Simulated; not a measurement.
# CH4BNOSi: a spread of methods and bases

Aim: run CH4BNOSi under a spread of inputs, and see what each costs and gives.

Computed with an electronic-structure code, Gaussian basis. Level: the settings change from run to run.

## (1) The molecule

The geometry comes from an earlier relaxation with PBE0-D4 in a triple-zeta def2 set; it is a stationary point, not always the lowest conformer.

9 atoms, charge 0, spin multiplicity 1.

Atoms are counted from 1 here; the program's logs count them from 0.

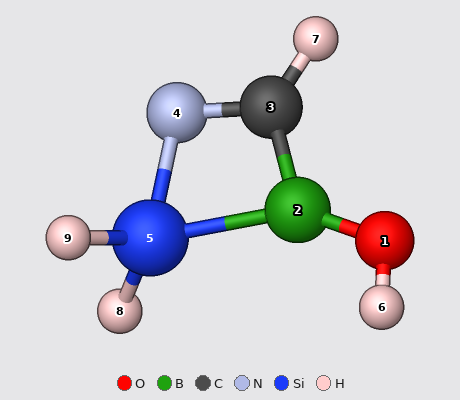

The structure; oxygen red, boron green, carbon dark grey, nitrogen light blue, silicon blue, hydrogen pink; atoms are numbered from 1 in the order of the file.

## (2) SVWN5/ANO-RCC-VTZP

Set apart from the defaults: multiplicity 3, atoms shaken by 0.03 Å, the search for lower states set to light.

File in.yaml:

```yaml
crystal:
  periodic: [false, false, false]
  atoms:
    - {symbol: O, position_ang: [-0.322081, 1.851639, -1.065084]}
    - {symbol: B, position_ang: [-0.055936, 0.717802, -0.459754]}
    - {symbol: C, position_ang: [1.032415, -0.474267, -0.836503]}
    - {symbol: N, position_ang: [0.872887, -1.405121, 0.091097]}
    - {symbol: Si, position_ang: [-0.402226, -0.668543, 1.044539]}
    - {symbol: H, position_ang: [-0.977360, 2.306586, -0.689389]}
    - {symbol: H, position_ang: [1.714923, -0.595407, -1.615338]}
    - {symbol: H, position_ang: [-0.021783, -0.349262, 2.441718]}
    - {symbol: H, position_ang: [-1.677044, -1.479752, 1.058877]}
basis:
  gaussian: {orbitals: ANO-RCC-VTZP}
magnetization: {spin_polarized: true, initial_magnetization: 2}
hamiltonian: {xc: {name: SVWN5}}
scf: {lower_state_search: light}
output: {forces: true}
```

The run is started by

```console
dft run in.yaml --threads 2 --pin off --events-out ev --progress --plain --max-ram 4352MiB
```

The log of the run, shortened:

```text
Functional definition: SVWN5
  name "SVWN5"
  cite "Dirac, Proc. Camb. Phil. Soc. 26, 376 (1930) doi:10.1017/S0305004100016108"
  cite "Slater, Phys. Rev. 81, 385 (1951) doi:10.1103/PhysRev.81.385"
  cite "Vosko, Wilk & Nusair, Can. J. Phys. 58, 1200 (1980) doi:10.1139/p80-159"
[...]
1493 factors; their error is unknown
[...]
mean field -13136.29211230 eV, -482.7498310283 hartree, gradient 3.0e-5 eV, S^2 2.004463; 5 other end points of the search recorded, 0 dependent functions left out
[...]
reference -13136.29217018 eV, -482.7498331556 hartree; 23, 21 occupied and 187, 189 virtual orbitals, 1493 factors
Total energy: -13136.29217018 eV, -482.7498331556 hartree
Relativity: scalar
Atom 0 at    -0.322081     1.851639    -1.065084 Å, force     4.257834    -2.042604    -3.173368 eV/Å
Atom 1 at    -0.055936     0.717802    -0.459754 Å, force     0.760997    -2.861599     1.291418 eV/Å
Atom 2 at     1.032415    -0.474267    -0.836503 Å, force    -2.017326    -0.080245     2.527006 eV/Å
Atom 3 at     0.872887    -1.405121     0.091097 Å, force     0.580032     0.306535    -0.800251 eV/Å
Atom 4 at    -0.402226    -0.668543     1.044539 Å, force    -0.972230     1.236716    -0.535054 eV/Å
Atom 5 at    -0.977360     2.306586    -0.689389 Å, force    -4.430447     3.263030     2.414468 eV/Å
Atom 6 at     1.714923    -0.595407    -1.615338 Å, force     1.338984     0.252658    -1.895003 eV/Å
Atom 7 at    -0.021783    -0.349262     2.441718 Å, force     0.207817    -0.089018     0.211356 eV/Å
Atom 8 at    -1.677044    -1.479752     1.058877 Å, force     0.274339     0.014526    -0.040571 eV/Å
Dipole moment:    -0.204046     0.237173     0.040738 e Å
```

It took 12 s on 2 threads of Arm Neoverse V1, shared host; peak memory 0.57 GiB.

Largest force 6.009 eV/Å, dipole 1.52 D, ⟨S²⟩ 2.004.

## (3) RPA/6-31G*

Set apart from the defaults: correlated electrons set to all.

File in.yaml:

```yaml
crystal:
  periodic: [false, false, false]
  atoms:
    - {symbol: O, position_ang: [-0.310790, 1.821900, -1.087691]}
    - {symbol: B, position_ang: [-0.050806, 0.664159, -0.467558]}
    - {symbol: C, position_ang: [0.994928, -0.468653, -0.823189]}
    - {symbol: N, position_ang: [0.873297, -1.396192, 0.070446]}
    - {symbol: Si, position_ang: [-0.439300, -0.627130, 1.045165]}
    - {symbol: H, position_ang: [-1.001703, 2.344498, -0.671339]}
    - {symbol: H, position_ang: [1.731677, -0.576492, -1.630169]}
    - {symbol: H, position_ang: [-0.029047, -0.356720, 2.452059]}
    - {symbol: H, position_ang: [-1.679656, -1.451670, 1.095277]}
basis:
  gaussian: {orbitals: "6-31G*"}
hamiltonian: {xc: {name: HF}}
correlation: {method: rpa, electrons: all}
```

Launched as before.

The log of the run:

```text
Functional definition: HF
  name "HF"
  cite "Fock, Z. Phys. 61, 126 (1930) doi:10.1007/BF01340294"
  parent pbe
  exchange = exact_x
  correlation = 0
839 factors; integrals over basis functions are off by at most 7.3e-4 eV
mean field evaluation 1: about -13142.4184 eV, gradient 3.8e1 eV
mean field evaluation 2: about -13142.4827 eV, gradient 3.8e1 eV
mean field evaluation 4: about -13145.9151 eV, gradient 4.2e0 eV
mean field evaluation 8: about -13145.9945 eV, gradient 4.4e-1 eV
mean field -13145.99635637 eV, -483.1064554202 hartree, gradient 4.9e-6 eV, S^2 0.000000; 0 other end points of the search recorded, 0 dependent functions left out
reference -13145.99635637 eV, -483.1064554202 hartree; 22, 22 occupied and 65, 65 virtual orbitals, 839 factors
Total energy: -13165.52009614 eV, -483.8239396232 hartree
```

Run time: 1.1 s. Hardware: 2 threads of Arm Neoverse V1, shared host.

## (4) wB97X/aug-cc-pVDZ

Set apart from the defaults: finite nuclei, relativity set to scalar.

Edit in.yaml of step 3 so:

```diff
@@ -13,4 +13,3 @@
 basis:
-  gaussian: {orbitals: "6-31G*"}
-hamiltonian: {xc: {name: HF}}
-correlation: {method: rpa, electrons: all}
+  gaussian: {orbitals: aug-cc-pVDZ, nuclear_model: gaussian}
+hamiltonian: {xc: {name: wB97X}, pseudopotentials: {relativity: scalar}}
```

Launched as before.

The log of the run, shortened:

```text
Functional definition: wB97X
  name "wB97X"
  cite "Chai & Head-Gordon, J. Chem. Phys. 128, 084106 (2008) doi:10.1063/1.2834918"
  cite "Becke, J. Chem. Phys. 107, 8554 (1997) doi:10.1063/1.475007"
[...]
  # The coefficients of nought are those of the uniform gas.
[...]
      + exact_x_lr(omega)
[...]
      + integral(e_c_pw_opposite_spin*poly(b97_u_opposite, 1, cos1, cos2, cos3, cos4))
1406 factors; their error is unknown
640 factors; integrals over basis functions are off by at most 5.3e-6 eV
[...]
mean field -13209.32918112 eV, -485.4338938014 hartree, gradient 2.7e-5 eV, S^2 0.000000; 0 other end points of the search recorded, 0 dependent functions left out
reference -13209.32911241 eV, -485.4338912761 hartree; 22, 22 occupied and 133, 133 virtual orbitals, 1406 factors
Total energy: -13209.32911241 eV, -485.4338912761 hartree
Relativity: scalar
```

Wall time 9 s (2 threads of Arm Neoverse V1, shared host).

## (5) MP2/def2-TZVPP

Set apart from the defaults: density fitting with def2-universal-jkfit, finite nuclei.

Edit in.yaml of step 4 so:

```diff
@@ -13,3 +13,4 @@
 basis:
-  gaussian: {orbitals: aug-cc-pVDZ, nuclear_model: gaussian}
-hamiltonian: {xc: {name: wB97X}, pseudopotentials: {relativity: scalar}}
+  gaussian: {orbitals: def2-TZVPP, fitting: {mean_field: def2-universal-jkfit}, nuclear_model: gaussian}
+hamiltonian: {xc: {name: HF}}
+correlation: {method: mp2}
```

Launched as before.

The log of the run:

```text
Functional definition: HF
  name "HF"
  cite "Fock, Z. Phys. 61, 126 (1930) doi:10.1007/BF01340294"
  parent pbe
  exchange = exact_x
  correlation = 0
504 factors; integrals over basis functions are off by at most 1.1e0 eV
mean field evaluation 1: about -13145.0922 eV, gradient 4.1e1 eV
mean field evaluation 2: about -13147.9527 eV, gradient 2.5e1 eV
mean field evaluation 4: about -13149.1310 eV, gradient 1.8e0 eV
mean field evaluation 8: about -13149.1416 eV, gradient 2.5e-6 eV
mean field -13149.14163801 eV, -483.2220423884 hartree, gradient 2.5e-6 eV, S^2 0.000000; 0 other end points of the search recorded, 0 dependent functions left out
9 core orbitals not correlated: weight in the atoms' cores, before any rotation towards them, 1.000 or more for the frozen orbitals, at most 0.000 for the correlated occupied ones
reference -13149.14163801 eV, -483.2220423884 hartree; 13, 13 occupied and 200, 200 virtual orbitals, 504 factors
second order -21.61905044 eV of doubles, -0.00000000 eV of singles
Total energy: -13170.76068844 eV, -484.0165278380 hartree
```

Run time: 1.8 s. Hardware: 2 threads of Arm Neoverse V1, shared host.

## (6) B3LYP/def2-mTZVPP

Edit in.yaml of step 5 so:

```diff
@@ -13,4 +13,3 @@
 basis:
-  gaussian: {orbitals: def2-TZVPP, fitting: {mean_field: def2-universal-jkfit}, nuclear_model: gaussian}
-hamiltonian: {xc: {name: HF}}
-correlation: {method: mp2}
+  gaussian: {orbitals: def2-mTZVPP}
+hamiltonian: {xc: {name: B3LYP}}
```

Same command.

The log of the run, shortened:

```text
Functional definition: B3LYP
  name "B3LYP"
  cite "Stephens, Devlin, Chabalowski & Frisch, J. Phys. Chem. 98, 11623 (1994) doi:10.1021/j100096a001"
  cite "Becke, Phys. Rev. A 38, 3098 (1988) doi:10.1103/PhysRevA.38.3098"
  cite "Lee, Yang & Parr, Phys. Rev. B 37, 785 (1988) doi:10.1103/PhysRevB.37.785"
  cite "Vosko, Wilk & Nusair, Can. J. Phys. 58, 1200 (1980) doi:10.1139/p80-159"
[...]
1144 factors; their error is unknown
[...]
mean field -13195.67620313 eV, -484.9321561143 hartree, gradient 5.7e-5 eV, S^2 0.000000; 0 other end points of the search recorded, 0 dependent functions left out
reference -13195.67646664 eV, -484.9321657983 hartree; 22, 22 occupied and 111, 111 virtual orbitals, 1144 factors
Total energy: -13195.67646664 eV, -484.9321657983 hartree
```

It took 2.1 s on 2 threads of Arm Neoverse V1, shared host.

## (7) r2SCANh/cc-pVTZ-DK

Edit in.yaml of step 6 so:

```diff
@@ -13,3 +13,3 @@
 basis:
-  gaussian: {orbitals: def2-mTZVPP}
-hamiltonian: {xc: {name: B3LYP}}
+  gaussian: {orbitals: cc-pVTZ-DK}
+hamiltonian: {xc: {name: r2SCANh}}
```

Same command.

The log of the run, shortened:

```text
Functional definition: r2SCANh
  name "r2SCANh"
  cite "Bursch, Neugebauer, Ehlert & Grimme, J. Chem. Phys. 156, 134105 (2022) doi:10.1063/5.0086040"
  cite "Furness, Kaplan, Ning, Perdew & Sun, J. Phys. Chem. Lett. 11, 8208 (2020) doi:10.1021/acs.jpclett.0c02405"
  cite "Furness, Kaplan, Ning, Perdew & Sun, J. Phys. Chem. Lett. 11, 9248 (2020) doi:10.1021/acs.jpclett.0c03077"
  parent r2scan
[...]
1232 factors; their error is unknown
[...]
mean field -13210.47034034 eV, -485.4758306291 hartree, gradient 3.7e-5 eV, S^2 0.000000; 0 other end points of the search recorded, 0 dependent functions left out
reference -13210.47035158 eV, -485.4758310422 hartree; 22, 22 occupied and 188, 188 virtual orbitals, 1232 factors
Total energy: -13210.47035158 eV, -485.4758310422 hartree
Relativity: scalar
```

It took 6.5 s on 2 threads of Arm Neoverse V1, shared host.

## (8) BLYP/cc-pVDZ

Set apart from the defaults: unrestricted orbitals, atoms shaken by 0.15 Å, finite nuclei, D3(BJ) with three-body dispersion, high accuracy.

File in.yaml:

```yaml
crystal:
  periodic: [false, false, false]
  atoms:
    - {symbol: O, position_ang: [-0.427522, 1.611821, -1.279719]}
    - {symbol: B, position_ang: [-0.211444, 0.521363, -0.370748]}
    - {symbol: C, position_ang: [0.922662, -0.493388, -0.993216]}
    - {symbol: N, position_ang: [0.909189, -1.103912, 0.389038]}
    - {symbol: Si, position_ang: [-0.629209, -0.295479, 0.999768]}
    - {symbol: H, position_ang: [-0.993159, 2.257811, -0.505005]}
    - {symbol: H, position_ang: [1.455173, -0.513014, -1.558992]}
    - {symbol: H, position_ang: [-0.119620, -0.465327, 2.495017]}
    - {symbol: H, position_ang: [-1.449879, -1.345941, 1.037008]}
basis:
  gaussian: {orbitals: cc-pVDZ, nuclear_model: gaussian}
magnetization: {spin_polarized: true, initial_magnetization: 0}
hamiltonian: {xc: {name: BLYP}, dispersion: d3bjatm}
accuracy: high
output: {forces: true}
```

Launched as before.

The log of the run, shortened:

```text
Functional definition: BLYP
  name "BLYP"
  cite "Becke, Phys. Rev. A 38, 3098 (1988) doi:10.1103/PhysRevA.38.3098"
  cite "Lee, Yang & Parr, Phys. Rev. B 37, 785 (1988) doi:10.1103/PhysRevB.37.785"
[...]
2210 factors; integrals over basis functions are off by at most 3.7e-9 eV
[...]
mean field -13183.08875685 eV, -484.4695759957 hartree, gradient 4.8e-8 eV, S^2 0.000000; 2 other end points of the search recorded, 0 dependent functions left out
[...]
reference -13183.08881161 eV, -484.4695780082 hartree; 22, 22 occupied and 72, 72 virtual orbitals, 2210 factors
Total energy: -13183.52553654 eV, -484.4856273532 hartree
Atom 0 at    -0.427522     1.611821    -1.279719 Å, force    -2.241854     1.861699     5.446020 eV/Å
Atom 1 at    -0.211444     0.521363    -0.370748 Å, force     3.896407     5.085109   -12.776129 eV/Å
Atom 2 at     0.922662    -0.493388    -0.993216 Å, force   -23.287827     0.898095    28.400816 eV/Å
Atom 3 at     0.909189    -1.103912     0.389038 Å, force     2.087552     0.812172    -5.129524 eV/Å
Atom 4 at    -0.629209    -0.295479     0.999768 Å, force     0.886064    -3.822608     9.874193 eV/Å
Atom 5 at    -0.993159     2.257811    -0.505005 Å, force     1.638079    -1.475812    -3.316999 eV/Å
Atom 6 at     1.455173    -0.513014    -1.558992 Å, force    20.907557    -1.783499   -21.718111 eV/Å
Atom 7 at    -0.119620    -0.465327     2.495017 Å, force    -0.678331     1.271805    -0.534791 eV/Å
Atom 8 at    -1.449879    -1.345941     1.037008 Å, force    -3.207647    -2.846962    -0.245476 eV/Å
Dipole moment:    -0.310323     0.356229     0.027984 e Å
```

Run time: 9.5 s. Hardware: 2 threads of Arm Neoverse V1, shared host.

Largest force 36.739 eV/Å, dipole 2.27 D, ⟨S²⟩ 0.000.

## (9) rPW86-PBE/x2c-TZVPPall

Options: the search for lower states set to light.

File in.yaml:

```yaml
crystal:
  periodic: [false, false, false]
  atoms:
    - {symbol: O, position_ang: [-0.310790, 1.821900, -1.087691]}
    - {symbol: B, position_ang: [-0.050806, 0.664159, -0.467558]}
    - {symbol: C, position_ang: [0.994928, -0.468653, -0.823189]}
    - {symbol: N, position_ang: [0.873297, -1.396192, 0.070446]}
    - {symbol: Si, position_ang: [-0.439300, -0.627130, 1.045165]}
    - {symbol: H, position_ang: [-1.001703, 2.344498, -0.671339]}
    - {symbol: H, position_ang: [1.731677, -0.576492, -1.630169]}
    - {symbol: H, position_ang: [-0.029047, -0.356720, 2.452059]}
    - {symbol: H, position_ang: [-1.679656, -1.451670, 1.095277]}
basis:
  gaussian: {orbitals: x2c-TZVPPall}
hamiltonian: {xc: {name: rPW86-PBE}}
scf: {lower_state_search: light}
output: {forces: true}
```

The command is unchanged.

The log of the run, shortened:

```text
Functional definition: rPW86-PBE
  name "rPW86-PBE"
  cite "Murray, Lee & Langreth, J. Chem. Theory Comput. 5, 2754 (2009) doi:10.1021/ct900365q"
  cite "Perdew, Burke & Ernzerhof, Phys. Rev. Lett. 77, 3865 (1996) doi:10.1103/PhysRevLett.77.3865"
  parent pbe
[...]
1194 factors; their error is unknown
[...]
mean field -13234.15185178 eV, -486.3461101225 hartree, gradient 2.8e-5 eV, S^2 0.000000; 0 other end points of the search recorded, 0 dependent functions left out
[...]
reference -13234.15196593 eV, -486.3461143176 hartree; 22, 22 occupied and 200, 200 virtual orbitals, 1194 factors
Total energy: -13234.15196593 eV, -486.3461143176 hartree
Relativity: scalar
Atom 0 at    -0.310790     1.821900    -1.087691 Å, force     0.173471     0.308207    -0.459524 eV/Å
Atom 1 at    -0.050806     0.664159    -0.467558 Å, force     0.081980    -0.344148     0.178450 eV/Å
Atom 2 at     0.994928    -0.468653    -0.823189 Å, force     0.103657     0.449671    -0.489182 eV/Å
Atom 3 at     0.873297    -1.396192     0.070446 Å, force     0.285876    -0.778730     0.278509 eV/Å
Atom 4 at    -0.439300    -0.627130     1.045165 Å, force    -0.381021     0.154223     0.340768 eV/Å
Atom 5 at    -1.001703     2.344498    -0.671339 Å, force    -0.319096     0.269114     0.169788 eV/Å
Atom 6 at     1.731677    -0.576492    -1.630169 Å, force     0.092842    -0.002955    -0.109033 eV/Å
Atom 7 at    -0.029047    -0.356720     2.452059 Å, force     0.016004    -0.004397     0.074344 eV/Å
Atom 8 at    -1.679656    -1.451670     1.095277 Å, force    -0.053714    -0.050985     0.015879 eV/Å
Dipole moment:    -0.326233     0.524464    -0.026857 e Å
```

Run time: 8 s. Hardware: 2 threads of Arm Neoverse V1, shared host.

Largest force 0.875 eV/Å, dipole 2.97 D.

## (10) r2SCAN/def2-SVP

Options: charge +1, multiplicity 2.

Edit in.yaml of step 9 so:

```diff
@@ -13,5 +13,5 @@
 basis:
-  gaussian: {orbitals: x2c-TZVPPall}
-hamiltonian: {xc: {name: rPW86-PBE}}
-scf: {lower_state_search: light}
-output: {forces: true}
+  gaussian: {orbitals: def2-SVP}
+total_charge: 1
+magnetization: {spin_polarized: true, initial_magnetization: 1}
+hamiltonian: {xc: {name: r2SCAN}}
```

Launched as before.

The log of the run:

```text
Functional definition: r2SCAN
  name "r2SCAN"
  cite "Furness, Kaplan, Ning, Perdew & Sun, J. Phys. Chem. Lett. 11, 8208 (2020) doi:10.1021/acs.jpclett.0c02405"
  cite "Furness, Kaplan, Ning, Perdew & Sun, J. Phys. Chem. Lett. 11, 9248 (2020) doi:10.1021/acs.jpclett.0c03077"
  parent r2scan
  parameter k0 = 0.174
  parameter k1 = 0.065
  parameter a1 = 4.9479
  exchange = r2scan_x(k0 = k0, k1 = k1, a1 = a1)
  correlation = r2scan_c
1055 factors; their error is unknown
mean field evaluation 1: about -13153.8479 eV, gradient 6.1e1 eV
mean field evaluation 2: about -12981.2999 eV, gradient 1.7e2 eV
mean field evaluation 4: about -13164.0163 eV, gradient 4.3e1 eV
mean field evaluation 8: about -13173.6724 eV, gradient 3.3e0 eV
mean field evaluation 16: about -13173.6592 eV, gradient 1.4e-2 eV
mean field evaluation 32: about -13173.6250 eV, gradient 2.3e0 eV
mean field -13173.65915935 eV, -484.1230446793 hartree, gradient 2.4e-5 eV, S^2 0.764712; 4 other end points of the search recorded, 0 dependent functions left out
reference -13173.65916998 eV, -484.1230450697 hartree; 22, 21 occupied and 72, 73 virtual orbitals, 1055 factors
Total energy: -13173.65916998 eV, -484.1230450697 hartree
```

Run time: 9.5 s. Hardware: 2 threads of Arm Neoverse V1, shared host.

⟨S²⟩ 0.765.

## (11) All runs side by side

```tsv
level	charge	multiplicity	geometry	functions	energy (eV)	time
SVWN5/ANO-RCC-VTZP	0	3	shaken	210	-13136.292	12 s
RPA/6-31G*	0	1	relaxed	87	-13165.520	1.1 s
wB97X/aug-cc-pVDZ	0	1	relaxed	155	-13209.329	9 s
MP2/def2-TZVPP	0	1	relaxed	222	-13170.761	1.8 s
B3LYP/def2-mTZVPP	0	1	relaxed	133	-13195.676	2.1 s
r2SCANh/cc-pVTZ-DK	0	1	relaxed	210	-13210.470	6.5 s
BLYP/cc-pVDZ	0	1	shaken	94	-13183.526	9.5 s
rPW86-PBE/x2c-TZVPPall	0	1	relaxed	222	-13234.152	8 s
r2SCAN/def2-SVP	1	2	relaxed	94	-13173.659	9.5 s
```

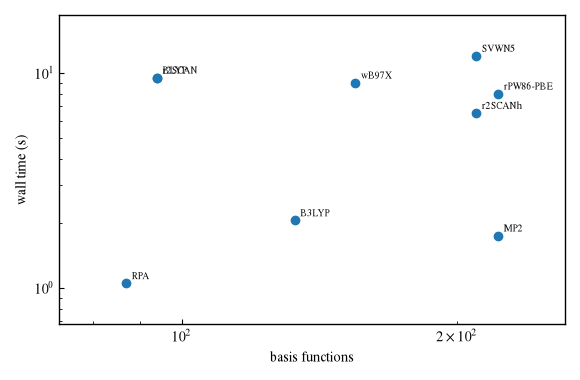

Wall time against the number of basis functions (shared host).

## (12) What came out

| quantity | value |
| --- | --- |
| runs | 9 |
| quickest | RPA/6-31G*, 1.1 s |
| slowest | SVWN5/ANO-RCC-VTZP, 12 s |
| spread of total energies, same state and geometry | 68.6 eV |

**Reading.** SVWN5/ANO-RCC-VTZP took 11 times as long as RPA/6-31G*. The jobs differ in tasks and options as well as level. Total energies at one charge and spin differ by 69 eV between levels, so only differences within one level mean anything. Some of these runs are scalar-relativistic and others not, which shifts the totals of all-electron atoms past neon by eV; core potentials, where a basis has them, take the core out of the total altogether. At the PBE0-D4/def2-TZVP geometry and in the same state, runs without warnings or point charges leave forces up to 0.88 eV/Å (rPW86-PBE/x2c-TZVPPall), against 36.7 eV/Å where the atoms were moved.
